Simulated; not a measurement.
# AlFH3NS2: one molecule under many settings

Aim: run AlFH3NS2 under a spread of inputs, and see what each costs and gives.

Computed with an electronic-structure code, Gaussian basis. Level: the settings change from run to run.

### 1 The relaxed structure

The structure was relaxed beforehand with PBE0-D4 in a triple-zeta def2 set.

8 atoms, charge 0, spin multiplicity 1.

Atoms are counted from 1 here; the program's logs count them from 0.

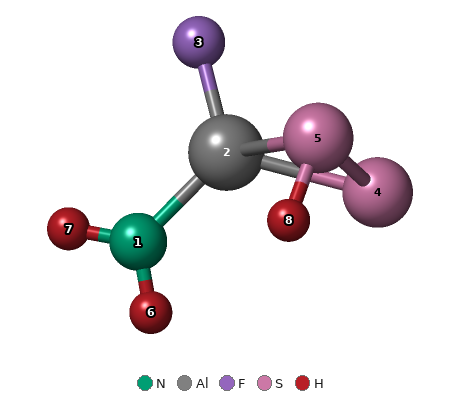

The structure; nitrogen teal, aluminium grey, fluorine purple, sulfur pink, hydrogen red; atoms are numbered from 1 in the order of the file.

### 2 PBE0/aug-pcseg-2

Options: high accuracy, the search for lower states set to light.

Input file in.yaml:

```yaml
crystal:
  periodic: [false, false, false]
  atoms:
    - {symbol: N, position_ang: [0.880258, 1.208773, 0.131464]}
    - {symbol: Al, position_ang: [0.466375, -0.485231, 0.354883]}
    - {symbol: F, position_ang: [0.840788, -1.205149, 1.791188]}
    - {symbol: S, position_ang: [-0.125497, -1.719616, -1.377963]}
    - {symbol: S, position_ang: [-1.812064, -1.241470, -0.218770]}
    - {symbol: H, position_ang: [0.870958, 1.688578, -0.752169]}
    - {symbol: H, position_ang: [1.189328, 1.819070, 0.869326]}
    - {symbol: H, position_ang: [-2.218047, -0.121954, -0.853761]}
basis:
  gaussian: {orbitals: aug-pcseg-2}
hamiltonian: {xc: {name: PBE0}}
accuracy: high
scf: {lower_state_search: light}
```

Command:

```
$ dft run in.yaml --threads 4 --pin off --events-out ev --progress --plain --max-ram 10444MiB
```

Log:

```text
Functional definition: PBE0
  name "PBE0"
  cite "Adamo & Barone, J. Chem. Phys. 110, 6158 (1999) doi:10.1063/1.478522"
  cite "Perdew, Burke & Ernzerhof, Phys. Rev. Lett. 77, 3865 (1996) doi:10.1103/PhysRevLett.77.3865"
  parent pbe
  parameter a = 0.25
  parameter kappa = 0.804
  parameter beta = 0.06672455060314922
  exchange = (1 - a)*pbe_x(kappa = kappa, mu = beta*pi^2/3) + a*exact_x
  correlation = pbe_c(beta = beta)
4904 factors; integrals over basis functions are off by at most 3.7e-9 eV
mean field evaluation 1: about -32506.1276 eV, gradient 7.5e1 eV
mean field evaluation 2: about -32457.1943 eV, gradient 1.3e2 eV
mean field evaluation 4: about -32515.9214 eV, gradient 1.2e1 eV
mean field evaluation 8: about -32516.4081 eV, gradient 2.1e0 eV
mean field evaluation 16: about -32516.4173 eV, gradient 1.9e-3 eV
mean field -32516.41726890 eV, -1194.9562942129 hartree, gradient 4.3e-8 eV, S^2 0.000000; 0 other end points of the search recorded, 0 dependent functions left out
reference -32516.41727501 eV, -1194.9562944374 hartree; 32, 32 occupied and 279, 279 virtual orbitals, 4904 factors
Total energy: -32516.41727501 eV, -1194.9562944374 hartree
```

It took 20 s on 4 threads of Intel Xeon at 2.80GHz, shared host; peak memory 3.2 GiB.

### 3 r2SCAN50/aug-pcseg-2

Set apart from the defaults: charge -1, multiplicity 2, high accuracy.

Changes to in.yaml since step 2:

```diff
@@ -13,4 +13,6 @@
   gaussian: {orbitals: aug-pcseg-2}
-hamiltonian: {xc: {name: PBE0}}
+total_charge: -1
+magnetization: {spin_polarized: true, initial_magnetization: 1}
+hamiltonian: {xc: {name: r2SCAN50}}
 accuracy: high
-scf: {lower_state_search: light}
+output: {forces: true}
```

Launched as before.

Log:

```text
Functional definition: r2SCAN50
  name "r2SCAN50"
  cite "Bursch, Neugebauer, Ehlert & Grimme, J. Chem. Phys. 156, 134105 (2022) doi:10.1063/5.0086040"
  cite "Furness, Kaplan, Ning, Perdew & Sun, J. Phys. Chem. Lett. 11, 8208 (2020) doi:10.1021/acs.jpclett.0c02405"
  cite "Furness, Kaplan, Ning, Perdew & Sun, J. Phys. Chem. Lett. 11, 9248 (2020) doi:10.1021/acs.jpclett.0c03077"
  parent r2scan
  parameter a = 0.5
  parameter k0 = 0.174
  parameter k1 = 0.065
  parameter a1 = 4.9479
  exchange = (1 - a)*r2scan_x(k0 = k0, k1 = k1, a1 = a1) + a*exact_x
  correlation = r2scan_c
4902 factors; integrals over basis functions are off by at most 3.7e-9 eV
mean field evaluation 1: about -32521.0818 eV, gradient 3.1e1 eV
mean field evaluation 2: about -32520.1276 eV, gradient 3.4e1 eV
mean field evaluation 4: about -32525.2122 eV, gradient 2.0e0 eV
mean field evaluation 8: about -32525.3470 eV, gradient 4.8e-1 eV
mean field evaluation 16: about -32525.3872 eV, gradient 8.6e-2 eV
mean field evaluation 32: about -32525.3890 eV, gradient 7.9e-4 eV
mean field evaluation 64: about -32525.0257 eV, gradient 4.3e0 eV
mean field evaluation 96: about -32525.1157 eV, gradient 9.6e-1 eV
mean field -32525.38902163 eV, -1195.2860000445 hartree, gradient 6.6e-8 eV, S^2 0.756657; 9 other end points of the search recorded, 0 dependent functions left out
the calculation of the forces begins
reference -32525.38906805 eV, -1195.2860017503 hartree; 33, 32 occupied and 278, 279 virtual orbitals, 4902 factors
Total energy: -32525.38906805 eV, -1195.2860017503 hartree
Atom 0 at     0.880258     1.208773     0.131464 Å, force     0.358160     0.730750     0.263821 eV/Å
Atom 1 at     0.466375    -0.485231     0.354883 Å, force    -1.029832    -1.167834    -1.067965 eV/Å
Atom 2 at     0.840788    -1.205149     1.791188 Å, force     0.171116     0.305661     0.021726 eV/Å
Atom 3 at    -0.125497    -1.719616    -1.377963 Å, force     4.050610    -0.665423    -1.879549 eV/Å
Atom 4 at    -1.812064    -1.241470    -0.218770 Å, force    -3.393920     1.671519     2.331353 eV/Å
Atom 5 at     0.870958     1.688578    -0.752169 Å, force    -0.006086    -0.300257     0.440178 eV/Å
Atom 6 at     1.189328     1.819070     0.869326 Å, force    -0.166360    -0.224009    -0.409434 eV/Å
Atom 7 at    -2.218047    -0.121954    -0.853761 Å, force     0.016312    -0.350405     0.299870 eV/Å
Dipole moment:     0.349171     0.739309     0.199763 e Å
```

Wall time 2.1 min (4 threads of Intel Xeon at 2.80GHz, shared host); peak memory 3.9 GiB.

Largest force 4.515 eV/Å, ⟨S²⟩ 0.757.

### 4 B97/aug-pcseg-2

This run has atoms shaken by 0.15 Å.

Input file in.yaml:

```yaml
crystal:
  periodic: [false, false, false]
  atoms:
    - {symbol: N, position_ang: [1.087684, 1.156807, 0.284057]}
    - {symbol: Al, position_ang: [0.466677, -0.612435, 0.146655]}
    - {symbol: F, position_ang: [1.013182, -1.230236, 1.670779]}
    - {symbol: S, position_ang: [-0.153528, -1.874771, -1.172471]}
    - {symbol: S, position_ang: [-1.592685, -1.464546, -0.214858]}
    - {symbol: H, position_ang: [1.038081, 1.762780, -0.563841]}
    - {symbol: H, position_ang: [1.226281, 1.813877, 0.791460]}
    - {symbol: H, position_ang: [-1.832176, -0.041802, -1.033852]}
basis:
  gaussian: {orbitals: aug-pcseg-2}
hamiltonian: {xc: {name: B97}}
output: {forces: true}
```

The command is unchanged.

Log:

```text
Functional definition: B97
  name "B97"
  cite "Becke, J. Chem. Phys. 107, 8554 (1997) doi:10.1063/1.475007"
  parameter cx = 0.1943
  parameter cx0 = 0.8094
  parameter cx1 = 0.5073
  parameter cx2 = 0.7481
  parameter css0 = 0.1737
  parameter css1 = 2.3487
  parameter css2 = -2.4868
  parameter cos0 = 0.9454
  parameter cos1 = 0.7471
  parameter cos2 = -4.5961
  exchange = spin_sum(e_x_unif_s*poly(b97_u_x, cx0, cx1, cx2)) + cx*exact_x
  correlation = spin_sum(e_c_pw_same_spin*poly(b97_u_same, css0, css1, css2))
      + integral(e_c_pw_opposite_spin*poly(b97_u_opposite, cos0, cos1, cos2))
1559 factors; their error is unknown
mean field evaluation 1: about -32508.4191 eV, gradient 8.3e1 eV
mean field evaluation 2: about -32440.9959 eV, gradient 1.5e2 eV
mean field evaluation 4: about -32520.6748 eV, gradient 1.5e1 eV
mean field evaluation 8: about -32521.2290 eV, gradient 1.8e-1 eV
mean field evaluation 16: about -32521.3244 eV, gradient 5.2e-3 eV
mean field -32521.32442261 eV, -1195.1366287853 hartree, gradient 1.3e-5 eV, S^2 0.000000; 0 other end points of the search recorded, 0 dependent functions left out
the calculation of the forces begins
reference -32521.32447260 eV, -1195.1366306228 hartree; 32, 32 occupied and 279, 279 virtual orbitals, 1559 factors
Total energy: -32521.32447260 eV, -1195.1366306228 hartree
Atom 0 at     1.087684     1.156807     0.284057 Å, force    -3.004607    -9.817473   -11.043046 eV/Å
Atom 1 at     0.466677    -0.612435     0.146655 Å, force     4.640423     5.720845     7.378740 eV/Å
Atom 2 at     1.013182    -1.230236     1.670779 Å, force    -0.606476     0.022456    -1.216096 eV/Å
Atom 3 at    -0.153528    -1.874771    -1.172471 Å, force     7.122695    -7.087894    -9.936613 eV/Å
Atom 4 at    -1.592685    -1.464546    -0.214858 Å, force    -9.373870     5.666088     3.173121 eV/Å
Atom 5 at     1.038081     1.762780    -0.563841 Å, force    -0.104967    -1.281938    -0.123558 eV/Å
Atom 6 at     1.226281     1.813877     0.791460 Å, force     2.091340     9.192467     9.808218 eV/Å
Atom 7 at    -1.832176    -0.041802    -1.033852 Å, force    -0.764540    -2.414551     1.959234 eV/Å
Dipole moment:    -0.509744     0.194985    -0.665237 e Å
```

It took 10 s on 4 threads of Intel Xeon at 2.80GHz, shared host; peak memory 1.3 GiB.

Largest force 15.078 eV/Å, dipole 4.13 D.

### 5 CCSDT/STO-3G

Options: multiplicity 3, finite nuclei, correlated electrons set to outside_noble_gas.

Input file in.yaml:

```yaml
crystal:
  periodic: [false, false, false]
  atoms:
    - {symbol: N, position_ang: [0.880258, 1.208773, 0.131464]}
    - {symbol: Al, position_ang: [0.466375, -0.485231, 0.354883]}
    - {symbol: F, position_ang: [0.840788, -1.205149, 1.791188]}
    - {symbol: S, position_ang: [-0.125497, -1.719616, -1.377963]}
    - {symbol: S, position_ang: [-1.812064, -1.241470, -0.218770]}
    - {symbol: H, position_ang: [0.870958, 1.688578, -0.752169]}
    - {symbol: H, position_ang: [1.189328, 1.819070, 0.869326]}
    - {symbol: H, position_ang: [-2.218047, -0.121954, -0.853761]}
basis:
  gaussian: {orbitals: STO-3G, nuclear_model: gaussian}
magnetization: {spin_polarized: true, initial_magnetization: 2}
hamiltonian: {xc: {name: HF}}
correlation: {method: ccsdt, electrons: outside_noble_gas}
```

Same command.

Log:

```text
Functional definition: HF
  name "HF"
  cite "Fock, Z. Phys. 61, 126 (1930) doi:10.1007/BF01340294"
  parent pbe
  exchange = exact_x
  correlation = 0
770 factors; integrals over basis functions are off by at most 3.6e-8 eV
mean field evaluation 1: about -32073.3680 eV, gradient 1.9e1 eV
mean field evaluation 2: about -32073.4652 eV, gradient 1.9e1 eV
mean field evaluation 4: about -32077.1961 eV, gradient 1.6e0 eV
mean field evaluation 8: about -32077.3154 eV, gradient 5.2e-1 eV
mean field evaluation 16: about -32078.2283 eV, gradient 1.7e-2 eV
mean field evaluation 32: about -32077.0577 eV, gradient 7.6e-1 eV
mean field evaluation 64: about -32076.7080 eV, gradient 5.2e0 eV
mean field evaluation 96: about -32073.8701 eV, gradient 2.0e-1 eV
mean field evaluation 128: about -32074.2677 eV, gradient 4.9e-4 eV
mean field evaluation 160: about -32074.3786 eV, gradient 3.0e-1 eV
mean field evaluation 192: about -32073.4687 eV, gradient 4.4e-2 eV
mean field evaluation 224: about -32074.3021 eV, gradient 5.5e0 eV
mean field evaluation 256: about -32073.6579 eV, gradient 1.5e0 eV
mean field evaluation 288: about -32074.4855 eV, gradient 6.0e0 eV
mean field evaluation 320: about -32072.9546 eV, gradient 3.8e0 eV
mean field evaluation 352: about -32075.3663 eV, gradient 1.7e-3 eV
mean field -32078.22832308 eV, -1178.8531474692 hartree, gradient 2.6e-6 eV, S^2 2.007641; 8 other end points of the search recorded, 0 dependent functions left out
determinant -32078.22832308 eV, -1178.8531474692 hartree, with singles and doubles -32082.06850847 eV, -1178.9942716792 hartree
determinant -32077.18215197 eV, -1178.8147013897 hartree, with singles and doubles -32081.34987381 eV, -1178.9678623427 hartree
determinant -32075.36633867 eV, -1178.7479714819 hartree, with singles and doubles -32079.11794014 eV, -1178.8858402929 hartree
17 core orbitals not correlated: weight in the atoms' cores, before any rotation towards them, 0.999 or more for the frozen orbitals, at most 0.000 for the correlated occupied ones
reference -32078.22832308 eV, -1178.8531474692 hartree; 16, 14 occupied and 7, 9 virtual orbitals, 770 factors
second order -2.96449767 eV of doubles, -0.00000000 eV of singles
cycle   1  -3.48042054 eV  change   -5.2e-1 eV  update   9.1e-2
cycle   2  -3.80445122 eV  change   -3.2e-1 eV  update   4.1e-2
cycle   3  -3.95663584 eV  change   -1.5e-1 eV  update   2.5e-2
cycle   4  -3.97551915 eV  change   -1.9e-2 eV  update   9.0e-3
cycle   5  -3.97918989 eV  change   -3.7e-3 eV  update   5.8e-3
cycle   6  -3.97886917 eV  change    3.2e-4 eV  update   3.9e-3
cycle   7  -3.97915228 eV  change   -2.8e-4 eV  update   3.3e-3
cycle   8  -3.97986938 eV  change   -7.2e-4 eV  update   2.7e-3
cycle   9  -3.98137728 eV  change   -1.5e-3 eV  update   2.2e-3
cycle  10  -3.98220554 eV  change   -8.3e-4 eV  update   1.7e-3
cycle  11  -3.98221203 eV  change   -6.5e-6 eV  update   1.2e-3
cycle  12  -3.98224142 eV  change   -2.9e-5 eV  update   7.7e-4
cycle  13  -3.98201224 eV  change    2.3e-4 eV  update   3.9e-4
cycle  14  -3.98211161 eV  change   -9.9e-5 eV  update   2.4e-4
cycle  15  -3.98220437 eV  change   -9.3e-5 eV  update   1.4e-4
cycle  16  -3.98231222 eV  change   -1.1e-4 eV  update   8.9e-5
cycle  17  -3.98234113 eV  change   -2.9e-5 eV  update   5.8e-5
cycle  18  -3.98236671 eV  change   -2.6e-5 eV  update   4.2e-5
cycle  19  -3.98236700 eV  change   -2.9e-7 eV  update   2.8e-5
cycle  20  -3.98235246 eV  change    1.5e-5 eV  update   1.7e-5
cycle  21  -3.98234833 eV  change    4.1e-6 eV  update   1.1e-5
cycle  22  -3.98234966 eV  change   -1.3e-6 eV  update   7.4e-6
cycle  23  -3.98235081 eV  change   -1.1e-6 eV  update   4.5e-6
cycle  24  -3.98235261 eV  change   -1.8e-6 eV  update   2.7e-6
Total energy: -32082.21067570 eV, -1178.9994962284 hartree
```

Run time: 5.5 s. Hardware: 4 threads of Intel Xeon at 2.80GHz, shared host.

⟨S²⟩ 2.008, T1 0.016.

### 6 wB97/cc-pVTZ

Set apart from the defaults: finite nuclei.

Changes to in.yaml since step 5:

```diff
@@ -12,5 +12,3 @@
 basis:
-  gaussian: {orbitals: STO-3G, nuclear_model: gaussian}
-magnetization: {spin_polarized: true, initial_magnetization: 2}
-hamiltonian: {xc: {name: HF}}
-correlation: {method: ccsdt, electrons: outside_noble_gas}
+  gaussian: {orbitals: cc-pVTZ, nuclear_model: gaussian}
+hamiltonian: {xc: {name: wB97}}
```

Same command.

Log:

```text
Functional definition: wB97
  name "wB97"
  cite "Chai & Head-Gordon, J. Chem. Phys. 128, 084106 (2008) doi:10.1063/1.2834918"
  cite "Becke, J. Chem. Phys. 107, 8554 (1997) doi:10.1063/1.475007"
  parameter omega = 0.4/bohr
  parameter cx1 = 1.13116
  parameter cx2 = -2.74915
  parameter cx3 = 12.0900
  parameter cx4 = -5.71642
  parameter css1 = -2.55352
  parameter css2 = 11.8926
  parameter css3 = -26.9452
  parameter css4 = 17.0927
  parameter cos1 = 3.99051
  parameter cos2 = -17.0066
  parameter cos3 = 1.07292
  parameter cos4 = 8.88211
  # The coefficients of nought are those of the uniform gas.
  exchange = spin_sum(e_x_unif_sr(omega)*poly(b97_u_x, 1, cx1, cx2, cx3, cx4)) + exact_x_lr(omega)
  correlation = spin_sum(e_c_pw_same_spin*poly(b97_u_same, 1, css1, css2, css3, css4))
      + integral(e_c_pw_opposite_spin*poly(b97_u_opposite, 1, cos1, cos2, cos3, cos4))
1310 factors; their error is unknown
381 factors; integrals over basis functions are off by at most 2.5e-5 eV
mean field evaluation 1: about -32523.1621 eV, gradient 6.0e1 eV
mean field evaluation 2: about -32523.5580 eV, gradient 6.2e1 eV
mean field evaluation 4: about -32529.6048 eV, gradient 2.7e0 eV
mean field evaluation 8: about -32529.6190 eV, gradient 4.3e-2 eV
mean field evaluation 16: about -32529.5718 eV, gradient 1.9e-4 eV
mean field -32529.57183474 eV, -1195.4397155910 hartree, gradient 1.9e-5 eV, S^2 0.000000; 0 other end points of the search recorded, 0 dependent functions left out
reference -32529.57182305 eV, -1195.4397151615 hartree; 32, 32 occupied and 172, 172 virtual orbitals, 1310 factors
Total energy: -32529.57182305 eV, -1195.4397151615 hartree
```

Run time: 4 s. Hardware: 4 threads of Intel Xeon at 2.80GHz, shared host; peak memory 0.44 GiB.

### 7 CCSD/cc-pVTZ

This run has density fitting with cc-pVTZ-jkfit, a grid of angular degree 47, 4 DIIS vectors, high accuracy.

Changes to in.yaml since step 6:

```diff
@@ -12,3 +12,5 @@
 basis:
-  gaussian: {orbitals: cc-pVTZ, nuclear_model: gaussian}
-hamiltonian: {xc: {name: wB97}}
+  gaussian: {orbitals: cc-pVTZ, fitting: {mean_field: cc-pVTZ-jkfit}, final_grid: {core_spheres: 20, valence_spheres: 16, degree: 47}}
+hamiltonian: {xc: {name: HF}}
+correlation: {method: ccsd, diis_vectors: 4}
+accuracy: high
```

Launched as before.

Log:

```text
Functional definition: HF
  name "HF"
  cite "Fock, Z. Phys. 61, 126 (1930) doi:10.1007/BF01340294"
  parent pbe
  exchange = exact_x
  correlation = 0
611 factors; integrals over basis functions are off by at most 8.4e-1 eV
mean field evaluation 1: about -32455.8574 eV, gradient 4.6e1 eV
mean field evaluation 2: about -32458.8212 eV, gradient 2.9e1 eV
mean field evaluation 4: about -32460.1596 eV, gradient 8.3e-1 eV
mean field evaluation 8: about -32460.1634 eV, gradient 1.6e-8 eV
mean field -32460.16341443 eV, -1192.8890031914 hartree, gradient 1.6e-8 eV, S^2 0.000000; 0 other end points of the search recorded, 0 dependent functions left out
17 core orbitals not correlated: weight in the atoms' cores, before any rotation towards them, 1.000 or more for the frozen orbitals, at most 0.000 for the correlated occupied ones
reference -32460.16341443 eV, -1192.8890031914 hartree; 15, 15 occupied and 172, 172 virtual orbitals, 611 factors
second order -24.28496577 eV of doubles, -0.00000000 eV of singles
cycle   1  -24.68338258 eV  change   -4.0e-1 eV  update   1.0e-1
cycle   2  -25.23187318 eV  change   -5.5e-1 eV  update   3.1e-2
cycle   3  -25.35343497 eV  change   -1.2e-1 eV  update   1.6e-2
cycle   4  -25.34122825 eV  change    1.2e-2 eV  update   3.8e-3
cycle   5  -25.33881902 eV  change    2.4e-3 eV  update   1.7e-3
cycle   6  -25.33927362 eV  change   -4.5e-4 eV  update   6.2e-4
cycle   7  -25.33856934 eV  change    7.0e-4 eV  update   2.7e-4
cycle   8  -25.33896997 eV  change   -4.0e-4 eV  update   1.3e-4
cycle   9  -25.33902871 eV  change   -5.9e-5 eV  update   6.4e-5
cycle  10  -25.33908854 eV  change   -6.0e-5 eV  update   3.5e-5
cycle  11  -25.33912162 eV  change   -3.3e-5 eV  update   1.7e-5
cycle  12  -25.33912018 eV  change    1.4e-6 eV  update   7.6e-6
cycle  13  -25.33911986 eV  change    3.2e-7 eV  update   3.7e-6
cycle  14  -25.33911940 eV  change    4.6e-7 eV  update   1.6e-6
cycle  15  -25.33911906 eV  change    3.4e-7 eV  update   8.0e-7
cycle  16  -25.33911901 eV  change    4.9e-8 eV  update   4.3e-7
cycle  17  -25.33911896 eV  change    4.5e-8 eV  update   2.2e-7
cycle  18  -25.33911899 eV  change   -2.7e-8 eV  update   1.3e-7
cycle  19  -25.33911904 eV  change   -5.2e-8 eV  update   8.5e-8
cycle  20  -25.33911903 eV  change    9.3e-9 eV  update   5.5e-8
cycle  21  -25.33911905 eV  change   -1.8e-8 eV  update   3.9e-8
cycle  22  -25.33911905 eV  change    3.5e-9 eV  update   3.0e-8
cycle  23  -25.33911912 eV  change   -6.9e-8 eV  update   1.5e-7
cycle  24  -25.33911912 eV  change   -5.3e-9 eV  update   3.6e-8
cycle  25  -25.33911911 eV  change    1.3e-8 eV  update   1.2e-8
cycle  26  -25.33911911 eV  change    1.8e-9 eV  update   5.4e-9
cycle  27  -25.33911910 eV  change    1.8e-9 eV  update   2.2e-9
Total energy: -32485.50253354 eV, -1193.8201986430 hartree
```

It took 26 s on 4 threads of Intel Xeon at 2.80GHz, shared host; peak memory 4.2 GiB.

T1 0.012.

### 8 B2GP-PLYP/def2-TZVPD

Set apart from the defaults: charge -1, multiplicity 2, high accuracy.

Changes to in.yaml since step 7:

```diff
@@ -12,5 +12,7 @@
 basis:
-  gaussian: {orbitals: cc-pVTZ, fitting: {mean_field: cc-pVTZ-jkfit}, final_grid: {core_spheres: 20, valence_spheres: 16, degree: 47}}
-hamiltonian: {xc: {name: HF}}
-correlation: {method: ccsd, diis_vectors: 4}
+  gaussian: {orbitals: def2-TZVPD}
+total_charge: -1
+magnetization: {spin_polarized: true, initial_magnetization: 1}
+hamiltonian: {xc: {name: B2GP-PLYP}}
 accuracy: high
+output: {forces: true}
```

The command is unchanged.

Log:

```text
Functional definition: B2GP-PLYP
  name "B2GP-PLYP"
  cite "Karton, Tarnopolsky, Lamère, Schatz & Martin, J. Phys. Chem. A 112, 12868 (2008) doi:10.1021/jp801805p"
  cite "Becke, Phys. Rev. A 38, 3098 (1988) doi:10.1103/PhysRevA.38.3098"
  cite "Lee, Yang & Parr, Phys. Rev. B 37, 785 (1988) doi:10.1103/PhysRevB.37.785"
  parameter a = 0.65
  parameter c = 0.36
  exchange = (1 - a)*b88_x + a*exact_x
  correlation = (1 - c)*lyp_c + c*(mp2_os + mp2_ss)
3863 factors; integrals over basis functions are off by at most 3.9e-9 eV
mean field evaluation 1: about -32500.4590 eV, gradient 2.7e1 eV
mean field evaluation 2: about -32500.6387 eV, gradient 2.7e1 eV
mean field evaluation 4: about -32503.7255 eV, gradient 2.0e0 eV
mean field evaluation 8: about -32503.7811 eV, gradient 3.3e-1 eV
mean field evaluation 16: about -32503.7986 eV, gradient 4.2e-2 eV
mean field evaluation 32: about -32503.7990 eV, gradient 2.9e-4 eV
mean field evaluation 64: about -32503.6675 eV, gradient 7.0e-1 eV
mean field -32503.79904877 eV, -1194.4925831760 hartree, gradient 8.5e-8 eV, S^2 0.756610; 6 other end points of the search recorded, 0 dependent functions left out
17 core orbitals not correlated: weight in the atoms' cores, before any rotation towards them, 1.000 or more for the frozen orbitals, at most 0.000 for the correlated occupied ones
reference -32503.79906695 eV, -1194.4925838442 hartree; 16, 15 occupied and 206, 207 virtual orbitals, 3863 factors
second order -28.65207205 eV of doubles, -0.00000000 eV of singles
the calculation of the forces begins
Total energy: -32514.11381289 eV, -1194.8716437658 hartree
Atom 0 at     0.880258     1.208773     0.131464 Å, force     0.320066     0.621328     0.259518 eV/Å
Atom 1 at     0.466375    -0.485231     0.354883 Å, force    -1.018933    -1.086085    -1.306104 eV/Å
Atom 2 at     0.840788    -1.205149     1.791188 Å, force     0.318801     0.017301     0.603763 eV/Å
Atom 3 at    -0.125497    -1.719616    -1.377963 Å, force     4.069479    -0.872889    -2.157045 eV/Å
Atom 4 at    -1.812064    -1.241470    -0.218770 Å, force    -3.549587     1.423741     2.428563 eV/Å
Atom 5 at     0.870958     1.688578    -0.752169 Å, force    -0.007218    -0.065100     0.030437 eV/Å
Atom 6 at     1.189328     1.819070     0.869326 Å, force    -0.019403     0.076116    -0.060258 eV/Å
Atom 7 at    -2.218047    -0.121954    -0.853761 Å, force    -0.113205    -0.114413     0.201126 eV/Å
Dipole moment:     0.423963     0.739918     0.227370 e Å
```

Wall time 90 s (4 threads of Intel Xeon at 2.80GHz, shared host); peak memory 2.1 GiB.

Largest force 4.688 eV/Å, ⟨S²⟩ 0.757.

[end of part 1 of 2]
